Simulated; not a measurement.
**GaH₃+ (doublet): wB97X-V, wB97M-V, B2PLYP, RPA-PBE over a scan of the distance Ga1–H3, cc-pVTZ**

How well do these functionals follow the top wave-function level for GaH₃+ (doublet) over a scan of the distance Ga1–H3?

The runs use an electronic-structure code, Gaussian basis; cc-pVTZ, all electrons in the functionals, frozen cores in the correlation of double hybrids and RPA.

The runs, in order: wB97X-V, wB97M-V, B2PLYP, RPA-PBE, at 1.356 Å; 1.532 Å; 1.702 Å; 2.118 Å; 2.894 Å; 4.154 Å.

21 further runs of the same task are left out: 10 for a known fault of the program, 6 that didn't finish, 5 set aside as unsound or not needed.

## (1) What is computed

The geometry derives from a PBE0/def2-TZVP stationary point (not a proven minimum). One bond is set to the value named and the two fragments are kept rigid. No spin-orbit coupling is included. The filled d shell of Ga may be among the frozen orbitals whatever the setting's name suggests; the logs give the count.

4 atoms, charge 1, spin multiplicity 2.

Atoms are counted from 1 here; the program's logs count them from 0.

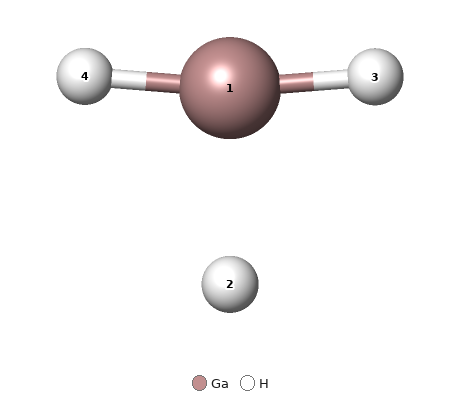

The structure; gallium pink, hydrogen white; atoms are numbered from 1 in the order of the file.

No dispersion term is added; wB97X-V, wB97M-V hold VV10 nonlocal correlation.

The geometry shown and the zero of energy belong to the point 1.532 Å. The yardstick, UCCSDT(Q), and other wave-function levels (R restricted, U unrestricted, valence and pair active spaces) come from earlier runs.

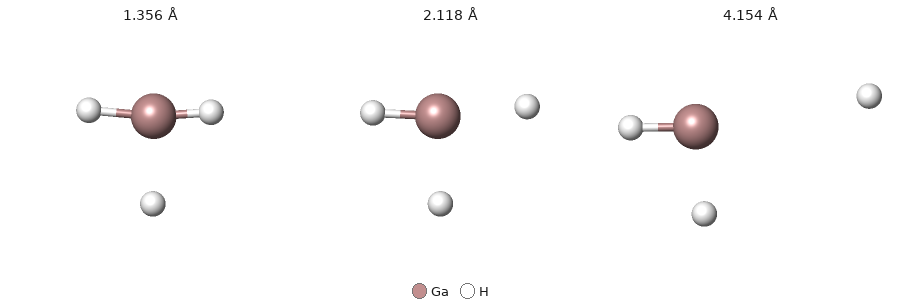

Three points of the scan; sticks are drawn by distance.

## (2) wB97X-V, 1.356 Å

File in.yaml:

```yaml
crystal:
  periodic: [false, false, false]
  atoms:
    - {symbol: Ga, position_ang: [0.000000, 0.025527, -0.002431]}
    - {symbol: H, position_ang: [0.000000, -2.047064, -0.002431]}
    - {symbol: H, position_ang: [0.000000, 0.133602, -1.354118]}
    - {symbol: H, position_ang: [0.000000, 0.147632, 1.524739]}
basis:
  gaussian: {orbitals: cc-pVTZ}
total_charge: 1
magnetization: {spin_polarized: true, initial_magnetization: 1}
hamiltonian: {xc: {name: wB97X-V}}
```

Launch:

```
dft run in.yaml --threads 1 --pin off --events-out ev --progress --plain --max-ram 2393MiB
```

Output, cut to the lines that bear on the results:

```text
Functional definition: wB97X-V
  name "wB97X-V"
  cite "Mardirossian & Head-Gordon, Phys. Chem. Chem. Phys. 16, 9904 (2014) doi:10.1039/C3CP54374A"
  cite "Becke, J. Chem. Phys. 107, 8554 (1997) doi:10.1063/1.475007"
  cite "Vydrov & Van Voorhis, J. Chem. Phys. 133, 244103 (2010) doi:10.1063/1.3521275"
[...]
      + integral(e_c_pw_opposite_spin*poly(b97_u_opposite, cos0, cos1)) + vv10(b, c)
572 factors; their error is unknown
145 factors; integrals over basis functions are off by at most 1.4e-5 eV
[...]
mean field -52411.43946939 eV, -1926.0848747503 hartree, gradient 7.4e-5 eV, S^2 0.752224; 0 other end points of the search recorded, 0 dependent functions left out
reference -52411.43946877 eV, -1926.0848747278 hartree; 17, 16 occupied and 68, 69 virtual orbitals, 572 factors
Total energy: -52411.43946877 eV, -1926.0848747278 hartree
```

Wall time 8 s (1 thread of Arm Neoverse V1, shared host).

From the report: ⟨S²⟩ of the determinant 0.752 (pure doublet: 0.75).

## (3) wB97X-V, 1.532 Å

File in.yaml:

```yaml
crystal:
  periodic: [false, false, false]
  atoms:
    - {symbol: Ga, position_ang: [0.000000, 0.025333, 0.000000]}
    - {symbol: H, position_ang: [0.000000, -2.047258, 0.000000]}
    - {symbol: H, position_ang: [0.000000, 0.147438, -1.527170]}
    - {symbol: H, position_ang: [0.000000, 0.147438, 1.527170]}
basis:
  gaussian: {orbitals: cc-pVTZ}
total_charge: 1
magnetization: {spin_polarized: true, initial_magnetization: 1}
hamiltonian: {xc: {name: wB97X-V}}
```

Same command.

Output, cut to the lines that bear on the results:

```text
Functional definition: wB97X-V
  name "wB97X-V"
  cite "Mardirossian & Head-Gordon, Phys. Chem. Chem. Phys. 16, 9904 (2014) doi:10.1039/C3CP54374A"
  cite "Becke, J. Chem. Phys. 107, 8554 (1997) doi:10.1063/1.475007"
  cite "Vydrov & Van Voorhis, J. Chem. Phys. 133, 244103 (2010) doi:10.1063/1.3521275"
[...]
      + integral(e_c_pw_opposite_spin*poly(b97_u_opposite, cos0, cos1)) + vv10(b, c)
572 factors; their error is unknown
145 factors; integrals over basis functions are off by at most 1.3e-5 eV
[...]
mean field -52411.75056370 eV, -1926.0963072557 hartree, gradient 4.6e-5 eV, S^2 0.752456; 0 other end points of the search recorded, 0 dependent functions left out
reference -52411.75056303 eV, -1926.0963072307 hartree; 17, 16 occupied and 68, 69 virtual orbitals, 572 factors
Total energy: -52411.75056303 eV, -1926.0963072307 hartree
```

Wall time 6.5 s (1 thread of Arm Neoverse V1, shared host).

From the report: ⟨S²⟩ of the determinant 0.752 (pure doublet: 0.75).

## (4) wB97X-V, 1.702 Å

File in.yaml:

```yaml
crystal:
  periodic: [false, false, false]
  atoms:
    - {symbol: Ga, position_ang: [0.000000, 0.025145, 0.002347]}
    - {symbol: H, position_ang: [0.000000, -2.047446, 0.002347]}
    - {symbol: H, position_ang: [0.000000, 0.160796, -1.694238]}
    - {symbol: H, position_ang: [0.000000, 0.147250, 1.529517]}
basis:
  gaussian: {orbitals: cc-pVTZ}
total_charge: 1
magnetization: {spin_polarized: true, initial_magnetization: 1}
hamiltonian: {xc: {name: wB97X-V}}
```

Same command.

Output, cut to the lines that bear on the results:

```text
Functional definition: wB97X-V
  name "wB97X-V"
  cite "Mardirossian & Head-Gordon, Phys. Chem. Chem. Phys. 16, 9904 (2014) doi:10.1039/C3CP54374A"
  cite "Becke, J. Chem. Phys. 107, 8554 (1997) doi:10.1063/1.475007"
  cite "Vydrov & Van Voorhis, J. Chem. Phys. 133, 244103 (2010) doi:10.1063/1.3521275"
[...]
      + integral(e_c_pw_opposite_spin*poly(b97_u_opposite, cos0, cos1)) + vv10(b, c)
572 factors; their error is unknown
145 factors; integrals over basis functions are off by at most 1.5e-5 eV
[...]
mean field -52411.53964253 eV, -1926.0885560453 hartree, gradient 7.4e-5 eV, S^2 0.752973; 0 other end points of the search recorded, 0 dependent functions left out
reference -52411.53964173 eV, -1926.0885560162 hartree; 17, 16 occupied and 68, 69 virtual orbitals, 572 factors
Total energy: -52411.53964173 eV, -1926.0885560162 hartree
```

It took 7 s on 1 thread of Arm Neoverse V1, shared host.

From the report: ⟨S²⟩ of the determinant 0.753 (pure doublet: 0.75).

From 1.532 Å: +4.9 kcal/mol.

## (5) wB97X-V, 2.118 Å

File in.yaml:

```yaml
crystal:
  periodic: [false, false, false]
  atoms:
    - {symbol: Ga, position_ang: [0.000000, 0.024686, 0.008093]}
    - {symbol: H, position_ang: [0.000000, -2.047905, 0.008093]}
    - {symbol: H, position_ang: [0.000000, 0.193492, -2.103169]}
    - {symbol: H, position_ang: [0.000000, 0.146791, 1.535263]}
basis:
  gaussian: {orbitals: cc-pVTZ}
total_charge: 1
magnetization: {spin_polarized: true, initial_magnetization: 1}
hamiltonian: {xc: {name: wB97X-V}}
```

Same command.

Output, cut to the lines that bear on the results:

```text
Functional definition: wB97X-V
  name "wB97X-V"
  cite "Mardirossian & Head-Gordon, Phys. Chem. Chem. Phys. 16, 9904 (2014) doi:10.1039/C3CP54374A"
  cite "Becke, J. Chem. Phys. 107, 8554 (1997) doi:10.1063/1.475007"
  cite "Vydrov & Van Voorhis, J. Chem. Phys. 133, 244103 (2010) doi:10.1063/1.3521275"
[...]
      + integral(e_c_pw_opposite_spin*poly(b97_u_opposite, cos0, cos1)) + vv10(b, c)
572 factors; their error is unknown
145 factors; integrals over basis functions are off by at most 1.7e-5 eV
[...]
mean field -52410.31167923 eV, -1926.0434292263 hartree, gradient 4.6e-5 eV, S^2 0.772627; 2 other end points of the search recorded, 0 dependent functions left out
reference -52410.31167819 eV, -1926.0434291883 hartree; 17, 16 occupied and 68, 69 virtual orbitals, 572 factors
Total energy: -52410.31167819 eV, -1926.0434291883 hartree
```

It took 12 s on 1 thread of Arm Neoverse V1, shared host.

From the report: ⟨S²⟩ of the determinant 0.773 (pure doublet: 0.75).

From 1.532 Å: +33.2 kcal/mol.

## (6) wB97X-V, 2.894 Å

File in.yaml:

```yaml
crystal:
  periodic: [false, false, false]
  atoms:
    - {symbol: Ga, position_ang: [0.000000, 0.023829, 0.018810]}
    - {symbol: H, position_ang: [0.000000, -2.048762, 0.018810]}
    - {symbol: H, position_ang: [0.000000, 0.254483, -2.865983]}
    - {symbol: H, position_ang: [0.000000, 0.145934, 1.545980]}
basis:
  gaussian: {orbitals: cc-pVTZ}
total_charge: 1
magnetization: {spin_polarized: true, initial_magnetization: 1}
hamiltonian: {xc: {name: wB97X-V}}
```

Same command.

Output, cut to the lines that bear on the results:

```text
Functional definition: wB97X-V
  name "wB97X-V"
  cite "Mardirossian & Head-Gordon, Phys. Chem. Chem. Phys. 16, 9904 (2014) doi:10.1039/C3CP54374A"
  cite "Becke, J. Chem. Phys. 107, 8554 (1997) doi:10.1063/1.475007"
  cite "Vydrov & Van Voorhis, J. Chem. Phys. 133, 244103 (2010) doi:10.1063/1.3521275"
[...]
      + integral(e_c_pw_opposite_spin*poly(b97_u_opposite, cos0, cos1)) + vv10(b, c)
572 factors; their error is unknown
145 factors; integrals over basis functions are off by at most 2.8e-5 eV
[...]
mean field -52408.97210003 eV, -1925.9942005991 hartree, gradient 9.0e-5 eV, S^2 1.205971; 2 other end points of the search recorded, 0 dependent functions left out
reference -52408.97209968 eV, -1925.9942005862 hartree; 17, 16 occupied and 68, 69 virtual orbitals, 572 factors
Total energy: -52408.97209968 eV, -1925.9942005862 hartree
```

Run time: 14 s. Hardware: 1 thread of Arm Neoverse V1, shared host.

From the report: ⟨S²⟩ of the determinant 1.206 (pure doublet: 0.75).

From 1.532 Å: +64.1 kcal/mol.

## (7) wB97X-V, 4.154 Å

File in.yaml:

```yaml
crystal:
  periodic: [false, false, false]
  atoms:
    - {symbol: Ga, position_ang: [0.000000, 0.022438, 0.036213]}
    - {symbol: H, position_ang: [0.000000, -2.050153, 0.036213]}
    - {symbol: H, position_ang: [0.000000, 0.353514, -4.104573]}
    - {symbol: H, position_ang: [0.000000, 0.144543, 1.563383]}
basis:
  gaussian: {orbitals: cc-pVTZ}
total_charge: 1
magnetization: {spin_polarized: true, initial_magnetization: 1}
hamiltonian: {xc: {name: wB97X-V}}
```

Same command.

Output, cut to the lines that bear on the results:

```text
Functional definition: wB97X-V
  name "wB97X-V"
  cite "Mardirossian & Head-Gordon, Phys. Chem. Chem. Phys. 16, 9904 (2014) doi:10.1039/C3CP54374A"
  cite "Becke, J. Chem. Phys. 107, 8554 (1997) doi:10.1063/1.475007"
  cite "Vydrov & Van Voorhis, J. Chem. Phys. 133, 244103 (2010) doi:10.1063/1.3521275"
[...]
      + integral(e_c_pw_opposite_spin*poly(b97_u_opposite, cos0, cos1)) + vv10(b, c)
572 factors; their error is unknown
145 factors; integrals over basis functions are off by at most 3.8e-5 eV
[...]
mean field -52408.68217877 eV, -1925.9835461890 hartree, gradient 1.4e-5 eV, S^2 1.292854; 6 other end points of the search recorded, 0 dependent functions left out
reference -52408.68217898 eV, -1925.9835461967 hartree; 17, 16 occupied and 68, 69 virtual orbitals, 572 factors
Total energy: -52408.68217898 eV, -1925.9835461967 hartree
```

Run time: 45 s. Hardware: 1 thread of Arm Neoverse V1, shared host.

From the report: ⟨S²⟩ of the determinant 1.293 (pure doublet: 0.75). The determinant is far from a pure spin state, so its energy mixes those of several spin states (harmless only where they are near-degenerate, as at dissociation).

From 1.532 Å: +70.8 kcal/mol.

## (8) wB97M-V, 1.356 Å

File in.yaml:

```yaml
crystal:
  periodic: [false, false, false]
  atoms:
    - {symbol: Ga, position_ang: [0.000000, 0.025527, -0.002431]}
    - {symbol: H, position_ang: [0.000000, -2.047064, -0.002431]}
    - {symbol: H, position_ang: [0.000000, 0.133602, -1.354118]}
    - {symbol: H, position_ang: [0.000000, 0.147632, 1.524739]}
basis:
  gaussian: {orbitals: cc-pVTZ}
total_charge: 1
magnetization: {spin_polarized: true, initial_magnetization: 1}
hamiltonian: {xc: {name: wB97M-V}}
output: {orbitals: {seedname: orbitals}}
```

The command is unchanged.

Output, cut to the lines that bear on the results:

```text
Functional definition: wB97M-V
  name "wB97M-V"
  cite "Mardirossian & Head-Gordon, J. Chem. Phys. 144, 214110 (2016) doi:10.1063/1.4952647"
  cite "Becke, J. Chem. Phys. 107, 8554 (1997) doi:10.1063/1.475007"
  cite "Vydrov & Van Voorhis, J. Chem. Phys. 133, 244103 (2010) doi:10.1063/1.3521275"
  # Of w^i u^j: cxij and so on, Table III.
[...]
  gx(w, u) = 1 - cx + cx01*u + cx10*w
[...]
      + integral(e_c_pw_mod_opposite_spin*gos(b97_w_opposite, b97_u_opposite)) + vv10(b, c)
560 factors; their error is unknown
145 factors; integrals over basis functions are off by at most 1.4e-5 eV
[...]
mean field -52413.08238352 eV, -1926.1452507312 hartree, gradient 6.2e-5 eV, S^2 0.751602; 0 other end points of the search recorded, 0 dependent functions left out
reference -52413.08242913 eV, -1926.1452524073 hartree; 17, 16 occupied and 68, 69 virtual orbitals, 560 factors
Total energy: -52413.08242913 eV, -1926.1452524073 hartree
```

It took 8.5 s on 1 thread of Arm Neoverse V1, shared host.

From the report: ⟨S²⟩ of the determinant 0.752 (pure doublet: 0.75).

## (9) wB97M-V, 1.532 Å

File in.yaml:

```yaml
crystal:
  periodic: [false, false, false]
  atoms:
    - {symbol: Ga, position_ang: [0.000000, 0.025333, 0.000000]}
    - {symbol: H, position_ang: [0.000000, -2.047258, 0.000000]}
    - {symbol: H, position_ang: [0.000000, 0.147438, -1.527170]}
    - {symbol: H, position_ang: [0.000000, 0.147438, 1.527170]}
basis:
  gaussian: {orbitals: cc-pVTZ}
total_charge: 1
magnetization: {spin_polarized: true, initial_magnetization: 1}
hamiltonian: {xc: {name: wB97M-V}}
output: {forces: true, orbitals: {seedname: orbitals}}
```

The command is unchanged.

Output:

```text
Functional definition: wB97M-V
  name "wB97M-V"
  cite "Mardirossian & Head-Gordon, J. Chem. Phys. 144, 214110 (2016) doi:10.1063/1.4952647"
  cite "Becke, J. Chem. Phys. 107, 8554 (1997) doi:10.1063/1.475007"
  cite "Vydrov & Van Voorhis, J. Chem. Phys. 133, 244103 (2010) doi:10.1063/1.3521275"
  # Of w^i u^j: cxij and so on, Table III.
  parameter omega = 0.3/bohr
  parameter cx = 0.15
  parameter cx01 = 1.007
  parameter cx10 = 0.259
  parameter css00 = 0.443
  parameter css04 = -1.437
  parameter css10 = -4.535
  parameter css20 = -3.390
  parameter css43 = 4.278
  parameter cos00 = 1.000
  parameter cos10 = 1.358
  parameter cos20 = 2.924
  parameter cos21 = -8.812
  parameter cos60 = -1.390
  parameter cos61 = 9.142
  parameter b = 6.0
  parameter c = 0.01
  gx(w, u) = 1 - cx + cx01*u + cx10*w
  gss(w, u) = css00 + css04*u^4 + css10*w + css20*w^2 + css43*w^4*u^3
  gos(w, u) = cos00 + cos10*w + (cos20 + cos21*u)*w^2 + (cos60 + cos61*u)*w^6
  exchange = spin_sum(e_x_unif_sr(omega)*gx(b97_w, b97_u_x)) + cx*exact_x_sr(omega) + exact_x_lr(omega)
  correlation = spin_sum(e_c_pw_mod_same_spin*gss(b97_w, b97_u_same))
      + integral(e_c_pw_mod_opposite_spin*gos(b97_w_opposite, b97_u_opposite)) + vv10(b, c)
560 factors; their error is unknown
145 factors; integrals over basis functions are off by at most 1.3e-5 eV
mean field evaluation 1: about -52412.7911 eV, gradient 8.1e0 eV
mean field evaluation 2: about -52413.1905 eV, gradient 4.2e0 eV
mean field evaluation 4: about -52413.2627 eV, gradient 3.1e-1 eV
mean field evaluation 8: about -52413.3822 eV, gradient 6.7e-3 eV
mean field -52413.38216555 eV, -1926.1562675176 hartree, gradient 3.7e-5 eV, S^2 0.751758; 0 other end points of the search recorded, 0 dependent functions left out
the calculation of the forces begins
reference -52413.38221143 eV, -1926.1562692036 hartree; 17, 16 occupied and 68, 69 virtual orbitals, 560 factors
Total energy: -52413.38221143 eV, -1926.1562692036 hartree
Atom 0 at     0.000000     0.025333     0.000000 Å, force     0.000000     0.124368     0.000000 eV/Å
Atom 1 at     0.000000    -2.047258     0.000000 Å, force     0.000000    -0.109292     0.000000 eV/Å
Atom 2 at     0.000000     0.147438    -1.527170 Å, force    -0.000000    -0.007538     0.166156 eV/Å
Atom 3 at     0.000000     0.147438     1.527170 Å, force     0.000000    -0.007538    -0.166156 eV/Å
Dipole moment:    -0.000000    -0.216713     0.000000 e Å
```

It took 11 s on 1 thread of Arm Neoverse V1, shared host.

From the report: ⟨S²⟩ of the determinant 0.752 (pure doublet: 0.75).

(Continued in part 2 of 3.)
